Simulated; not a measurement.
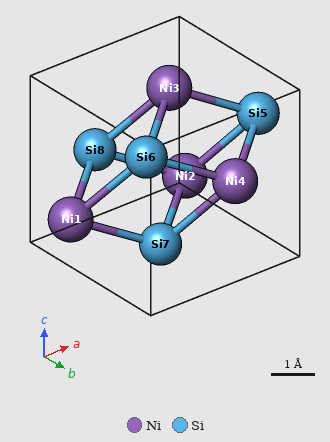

Figure 1. The structure as given in the input (ball-and-stick view of the cell of the calculation, seen at an oblique angle; atoms are numbered from 1 in the order of the input). An atom can appear more than once, as a periodic image.

# NiSi: geometry relaxation (part 1 of 2)

System: NiSi (P2₁3, 8 atoms in the cell).
Method: DFT PBE, scalar-relativistic, plane waves, PAW, no spin polarisation.

The structure was made by swapping elements on the sites of another compound; it need not be a known phase. It belongs to a series of runs on one base structure; here: Co -> Ni on all its sites, cell and atoms relaxed. Figures and captions count atoms from 1; the log counts them from 0 in places.

**Input**
```yaml
crystal:
  lattice:
    - [4.5188421028, 0.0, 0.0]
    - [0.0, 4.5188421028, 0.0]
    - [0.0, 0.0, 4.5188421028]
  atoms:
    - { symbol: Ni, position: [0.1494630515, 0.1494630515, 0.1494630515] }
    - { symbol: Ni, position: [0.3505369485, 0.8505369485, 0.6494630515] }
    - { symbol: Ni, position: [0.6494630515, 0.3505369485, 0.8505369485] }
    - { symbol: Ni, position: [0.8505369485, 0.6494630515, 0.3505369485] }
    - { symbol: Si, position: [0.8463954023, 0.8463954023, 0.8463954023] }
    - { symbol: Si, position: [0.6536045977, 0.1536045977, 0.3463954023] }
    - { symbol: Si, position: [0.3463954023, 0.6536045977, 0.1536045977] }
    - { symbol: Si, position: [0.1536045977, 0.3463954023, 0.6536045977] }
basis:
  ecutwfc: 420
kpoints:
  mp_grid: { grid: [8, 8, 8] }
hamiltonian:
  xc: pbe
scf:
  occupations: { method: gaussian, width: 0.1 }
output:
  forces: true
  stress: true
  eigenvalues: true
relax:
  adjacent_minimum: "off"
  f_tol: 0.01
  max_steps: 60
  cell: { stress_tol: 0.1 }
```

Run on 2 threads of Arm Neoverse V1, 24 GiB of memory available, shared host.

Launched with:
```bash
dft run input.yaml --threads 2 --pin off --max-ram 5120MiB --backend cpu --events-out ev --progress --plain --runs-dir out
```

**Output**
```
Engine: dft, aarch64-unknown-linux-gnu
Pseudopotentials: kind: paw
Pseudopotential: Ni, paw, valence charge 18, recommended cutoff 420 eV (normal), Ni.paw
Pseudopotential: Si, paw, valence charge 4, recommended cutoff 420 eV (normal), Si.paw
Functional definition: PBE
  parameter kappa = 0.804
  parameter beta = 0.06672455060314922
  exchange = pbe_x(kappa = kappa, mu = beta*pi^2/3)
  correlation = pbe_c(beta = beta)
Crystal: 8 atoms, lattice volume = 92.274 Å³
Basis set: ecut = 420 eV, 1839 PW (Γ), exchange–correlation on 64×64×64 points (8 copies of the dense FFT grid, shifted against one another)
Bands: 53, of which v1, the nominal top of the filled ones, is band 44 counted from 1 (43 counted from 0)
Symmetry: 12 space group operations
Space group: P213 (ITA 198), of the structure as read, at distance tolerance 4.5e-5 Å
k-points: 45 of 512 (time reversal used)
Non-local potential: Ni, projectors of the file, l = 0: 3, l = 1: 2, l = 2: 3, l = 3: 1
Non-local potential: Si, projectors of the file, l = 0: 2, l = 1: 2, l = 2: 2
PAW form: soft (Blöchl's): semilocal exchange-correlation on the pseudo side does not see the compensation charge
PAW one-centre angular grid: Ni, 590 points (default); XC on 64 Gauss nodes
PAW one-centre angular grid: Si, 110 points (default); XC on 64 Gauss nodes
Initial density: superposition of atomic densities (neutral atoms: chi_scale 0, normalization atom), corrected by the library's trained network
Initial wavefunctions: pseudopotential atomic-orbital guess
Functional: x = pbe(κ = 0.804, μ = 0.2195149727645171), c = pbe(β = 0.06672455060314922)
SCF iter   1: F=—  HF=-25905.344667 eV  |F-HF|=—  |Δ(HF+E_count)|=         —  Δρ=5.06e-3  dr2=1.05e-2  ethr=1.77e-3  ⟨swp⟩=7.4  Hψ=9341  notcnv=0  defer=1
preconditioner: auto → Kerker (q_TF=auto, 2.707 Å⁻¹)  [metal: Δε(μ)=0.056 eV  Ē_g=6.987 eV  σ=0.100 eV  W_gap=0.31  n_scr=26 (ndim 8)  ℏωp=28.9 eV  f_vac=0.000  D(μ)=2.20/eV (n_scr^D=18)]
SCF iter   2: F=—  HF=-25905.343702 eV  |F-HF|=—  |Δ(HF+E_count)|=   9.65e-4  Δρ=2.82e-3  dr2=4.28e-3  ethr=1.19e-5  ⟨swp⟩=2.0  Hψ=3736  notcnv=0  defer=2
SCF iter   3: F=—  HF=-25905.343551 eV  |F-HF|=—  |Δ(HF+E_count)|=   1.50e-4  Δρ=6.98e-4  dr2=2.09e-4  ethr=4.86e-6  ⟨swp⟩=2.5  Hψ=3444  notcnv=0  defer=2
SCF iter   4: F=—  HF=-25905.343554 eV  |F-HF|=—  |Δ(HF+E_count)|=   2.21e-6  Δρ=1.57e-4  dr2=2.30e-5  ethr=2.38e-7  ⟨swp⟩=2.0  Hψ=3280  notcnv=0  defer=2
SCF iter   5: F=—  HF=-25905.343495 eV  |F-HF|=—  |Δ(HF+E_count)|=   5.92e-5  Δρ=1.37e-4  dr2=9.98e-6  ethr=2.61e-8  ⟨swp⟩=2.3  Hψ=3703  notcnv=0  defer=2
SCF iter   6: F=—  HF=-25905.343493 eV  |F-HF|=—  |Δ(HF+E_count)|=   1.41e-6  Δρ=4.81e-5  dr2=1.08e-6  ethr=1.13e-8  ⟨swp⟩=1.4  Hψ=2501  notcnv=0  defer=2
SCF iter   7: F=-25905.343493 eV  HF=-25905.343493 eV  |F-HF|=2.97e-8  |Δ(HF+E_count)|=   2.98e-7  Δρ=7.26e-6  dr2=4.40e-8  ethr=1.14e-10  ⟨swp⟩=8.5  Hψ=11004  notcnv=0
SCF 1 converged in 7 iterations: F = -25905.343493 eV  dr2 = 4.40e-8
  greatest PAW one-centre occupation: 1.001 electrons in one spin orbital (limit 2), on the Ni atom at site 3 (counted from 0), in its partial waves of l = 1
relax step   1: F+E_penalty+E_count = -25905.34349280 eV  Δ(F+E_penalty+E_count) = +0.000e0 eV  max|allowed force component| = 1.476e-2 eV/Å  Δτ_max = 0.0000 Å  P = -0.037 GPa  Ω = 92.274 Å³  (7 SCF iters, dr2 threshold 1.00e-7 eV, accepted)
Crystal: 8 atoms, lattice volume = 92.266 Å³
Initial density: handed on by an earlier stage of this run
Initial wavefunctions: those handed on with the density
iter 1 solved again at ethr=1.73e-8 eV; its pass at ethr=3.10e-3 eV (dr2=1.52e-5 eV) is discarded
SCF iter   1: F=—  HF=-25905.343644 eV  |F-HF|=—  |Δ(HF+E_count)|=         —  Δρ=1.39e-4  dr2=1.45e-5  ethr=1.73e-8  ⟨swp⟩=2.1  Hψ=8906  notcnv=0
preconditioner: auto → Kerker (q_TF=auto, 2.707 Å⁻¹)  [metal: Δε(μ)=0.055 eV  Ē_g=6.998 eV  σ=0.100 eV  W_gap=0.30  n_scr=26 (ndim 8)  ℏωp=28.9 eV  f_vac=0.000  D(μ)=2.16/eV (n_scr^D=18)]
SCF iter   2: F=—  HF=-25905.343578 eV  |F-HF|=—  |Δ(HF+E_count)|=   6.52e-5  Δρ=7.62e-5  dr2=5.33e-6  ethr=1.65e-8  ⟨swp⟩=1.0  Hψ=2385  notcnv=0
SCF iter   3: F=—  HF=-25905.343580 eV  |F-HF|=—  |Δ(HF+E_count)|=   1.65e-6  Δρ=1.50e-5  dr2=1.53e-7  ethr=6.06e-9  ⟨swp⟩=2.0  Hψ=3645  notcnv=0
SCF iter   4: F=—  HF=-25905.343580 eV  |F-HF|=—  |Δ(HF+E_count)|=   3.40e-8  Δρ=7.01e-6  dr2=2.37e-8  ethr=1.74e-10  ⟨swp⟩=2.6  Hψ=4030  notcnv=0
iter 5 did not close the SCF: its close was put off for the readings that it lacked (scf_convergence_deferred on its scf_iter line)
SCF iter   5: F=-25905.343580 eV  HF=-25905.343580 eV  |F-HF|=6.18e-10  |Δ(HF+E_count)|=   4.58e-9  Δρ=1.22e-6  dr2=8.51e-10  ethr=2.69e-11  ⟨swp⟩=2.9  Hψ=4112  notcnv=0
SCF iter   6: F=-25905.343580 eV  HF=-25905.343580 eV  |F-HF|=1.82e-11  |Δ(HF+E_count)|=  2.51e-10  Δρ=2.65e-7  dr2=5.41e-11  ethr=1.00e-12  ⟨swp⟩=2.0  Hψ=7453  notcnv=0
SCF 2 converged in 6 iterations: F = -25905.343580 eV  dr2 = 5.41e-11
relax step   2: F+E_penalty+E_count = -25905.34358003 eV  Δ(F+E_penalty+E_count) = -8.723e-5 eV  max|allowed force component| = 1.248e-2 eV/Å  Δτ_max = 0.0009 Å  P = -0.019 GPa  Ω = 92.266 Å³  energy of the carried Pulay correction = +2.504e-6 eV  (6 SCF iters, dr2 threshold 1.36e-8 eV, accepted)
Crystal: 8 atoms, lattice volume = 92.298 Å³
iter 1 solved again at ethr=7.14e-7 eV; its pass at ethr=3.10e-3 eV (dr2=6.28e-4 eV) is discarded
SCF iter   1: F=—  HF=-25905.344027 eV  |F-HF|=—  |Δ(HF+E_count)|=         —  Δρ=8.77e-4  dr2=6.00e-4  ethr=7.14e-7  ⟨swp⟩=2.0  Hψ=9054  notcnv=0
preconditioner: auto → Kerker (q_TF=auto, 2.707 Å⁻¹)  [metal: Δε(μ)=0.052 eV  Ē_g=6.998 eV  σ=0.100 eV  W_gap=0.28  n_scr=26 (ndim 8)  ℏωp=28.9 eV  f_vac=0.000  D(μ)=2.16/eV (n_scr^D=18)]
SCF iter   2: F=—  HF=-25905.343885 eV  |F-HF|=—  |Δ(HF+E_count)|=   1.41e-4  Δρ=4.79e-4  dr2=2.20e-4  ethr=6.81e-7  ⟨swp⟩=1.0  Hψ=2385  notcnv=0
SCF iter   3: F=—  HF=-25905.343806 eV  |F-HF|=—  |Δ(HF+E_count)|=   7.96e-5  Δρ=1.00e-4  dr2=6.49e-6  ethr=2.50e-7  ⟨swp⟩=2.0  Hψ=3647  notcnv=0
SCF iter   4: F=—  HF=-25905.343769 eV  |F-HF|=—  |Δ(HF+E_count)|=   3.62e-5  Δρ=4.14e-5  dr2=8.10e-7  ethr=7.37e-9  ⟨swp⟩=2.5  Hψ=3991  notcnv=0
SCF iter   5: F=—  HF=-25905.343769 eV  |F-HF|=—  |Δ(HF+E_count)|=   1.80e-7  Δρ=7.43e-6  dr2=3.79e-8  ethr=9.20e-10  ⟨swp⟩=2.2  Hψ=3885  notcnv=0
SCF iter   6: F=-25905.343769 eV  HF=-25905.343769 eV  |F-HF|=1.25e-9  |Δ(HF+E_count)|=   1.46e-8  Δρ=1.59e-6  dr2=2.51e-9  ethr=1.11e-11  ⟨swp⟩=4.2  Hψ=8645  notcnv=0
SCF 3 converged in 6 iterations: F = -25905.343769 eV  dr2 = 2.51e-9
  greatest PAW one-centre occupation: 1.001 electrons in one spin orbital (limit 2), on the Ni atom at site 2 (counted from 0), in its partial waves of l = 1
relax step   3: F+E_penalty+E_count = -25905.34376928 eV  Δ(F+E_penalty+E_count) = -1.893e-4 eV  max|allowed force component| = 9.893e-4 eV/Å  Δτ_max = 0.0053 Å  P = -0.055 GPa  Ω = 92.298 Å³  energy of the carried Pulay correction = -7.348e-6 eV  (6 SCF iters, dr2 threshold 9.73e-9 eV, accepted)
Initial wavefunctions: pseudopotential atomic-orbital guess (no wavefunctions were taken with the density)
iter 1 solved again at ethr=7.51e-7 eV; its pass at ethr=3.10e-3 eV (dr2=6.61e-4 eV) is discarded
SCF iter   1: F=—  HF=-25905.343808 eV  |F-HF|=—  |Δ(HF+E_count)|=         —  Δρ=2.70e-6  dr2=2.98e-9  ethr=7.51e-7  ⟨swp⟩=2.9  Hψ=14209  notcnv=0
eigensolver tolerance schedule: the retry pair's looser diagonalisation over-reported the residual by 222064.56 of it (diagonalisation noise at an unbounded share of the residual, at the tolerance the schedule requests for it); recorded, not acted on — ethr = c·dr2/N_el stays at c = 1.0e-1
preconditioner: auto → Kerker (q_TF=auto, 2.707 Å⁻¹)  [metal: Δε(μ)=0.052 eV  Ē_g=6.997 eV  σ=0.100 eV  W_gap=0.28  n_scr=26 (ndim 8)  ℏωp=28.9 eV  f_vac=0.000  D(μ)=2.17/eV (n_scr^D=18)]
SCF iter   2: F=—  HF=-25905.343769 eV  |F-HF|=—  |Δ(HF+E_count)|=   3.82e-5  Δρ=1.67e-6  dr2=2.50e-9  ethr=3.38e-12  ⟨swp⟩=4.0  Hψ=6810  notcnv=0
SCF iter   3: F=—  HF=-25905.343769 eV  |F-HF|=—  |Δ(HF+E_count)|=  1.60e-10  Δρ=9.76e-7  dr2=1.01e-9  ethr=2.84e-12  ⟨swp⟩=1.0  Hψ=2385  notcnv=0
iter 4 did not close the SCF: its close was put off for the readings that it lacked (scf_convergence_deferred on its scf_iter line)
SCF iter   4: F=-25905.343769 eV  HF=-25905.343769 eV  |F-HF|=3.64e-12  |Δ(HF+E_count)|=  1.86e-10  Δρ=1.94e-7  dr2=1.68e-11  ethr=1.15e-12  ⟨swp⟩=2.2  Hψ=3523  notcnv=0
iter 5 did not close the SCF: its close was put off for the readings that it lacked (scf_convergence_deferred on its scf_iter line)
SCF iter   5: F=-25905.343769 eV  HF=-25905.343769 eV  |F-HF|=1.09e-11  |Δ(HF+E_count)|=    0.00e0  Δρ=1.56e-7  dr2=1.07e-11  ethr=1.00e-12  ⟨swp⟩=1.0  Hψ=2385  notcnv=0
iter 6 did not close the SCF: its close was put off for the readings that it lacked (scf_convergence_deferred on its scf_iter line)
SCF iter   6: F=-25905.343769 eV  HF=-25905.343769 eV  |F-HF|=0.00e0  |Δ(HF+E_count)|=  7.28e-12  Δρ=7.21e-8  dr2=2.05e-12  ethr=1.00e-12  ⟨swp⟩=1.0  Hψ=2385  notcnv=0
iter 7 did not close the SCF: its close was put off for the readings that it lacked (scf_convergence_deferred on its scf_iter line)
SCF iter   7: F=-25905.343769 eV  HF=-25905.343769 eV  |F-HF|=0.00e0  |Δ(HF+E_count)|=    0.00e0  Δρ=4.36e-8  dr2=8.18e-13  ethr=1.00e-12  ⟨swp⟩=1.0  Hψ=2385  notcnv=0
SCF iter   8: F=-25905.343769 eV  HF=-25905.343769 eV  |F-HF|=3.64e-12  |Δ(HF+E_count)|=    0.00e0  Δρ=1.64e-8  dr2=1.24e-13  ethr=1.00e-12  ⟨swp⟩=1.3  Hψ=4980  notcnv=0
SCF 4 converged in 8 iterations: F = -25905.343769 eV  dr2 = 1.24e-13
relax step   4: F+E_penalty+E_count = -25905.34376928 eV  Δ(F+E_penalty+E_count) = -6.185e-10 eV  max|allowed force component| = 1.003e-3 eV/Å  Δτ_max = 0.0000 Å  P = -0.055 GPa  Ω = 92.298 Å³  stress off target by 5.47e-2 GPa  SCF on the basis re-selected at this cell (its energy is not comparable with the rows above)  (8 SCF iters)
```

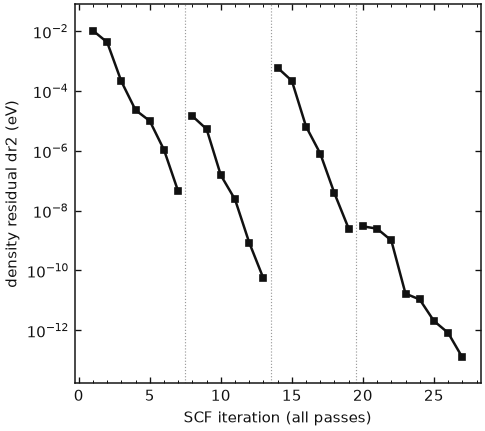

Figure 2. Convergence of the self-consistent field: density residual dr2 against the SCF iteration. The dotted lines part the SCF passes of the relaxation: geometry steps, rejected trials and re-solves on a re-selected basis. The passes take 7, 6, 6 and 8 iterations.

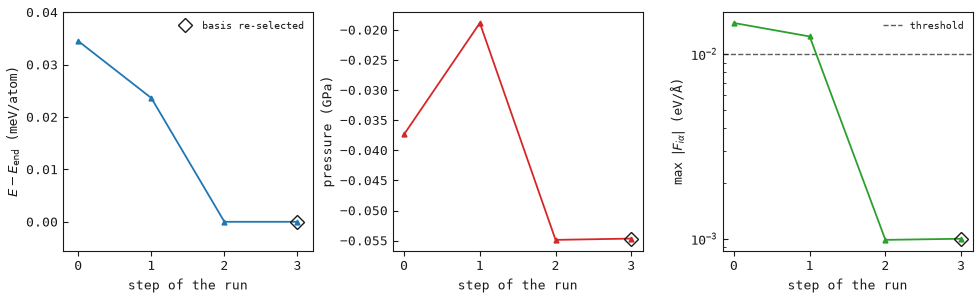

Figure 3. Progress of the relaxation, step by step (the first geometry is step 0 here and step 1 in the log). The largest moves, 0.006 Å, are those of Ni1, Ni2, Ni3 and Ni4. Si stays in place. The cell doesn't change. Among the contacts that change: Ni1–Si5 2.372 → 2.366 Å, Ni1–Si6 2.446 → 2.451 Å. The space group stays P2_13 (No. 198). Over 2 geometry steps the energy falls by next to nothing (0.0 meV per atom). The largest force component goes from 0.015 to 0.001 eV/Å. The pressure goes from −0.04 to −0.05 GPa. A last SCF at the same geometry on a re-selected plane-wave basis shifts the energy by next to nothing (0.0 meV per atom). (Atoms are counted from 1 in the order of the input.)

Timing: the PBE cell relaxation behind this (8 atoms in its input) took 57 s on 2 threads of Arm Neoverse V1. The machine was shared, and the program was a development build.
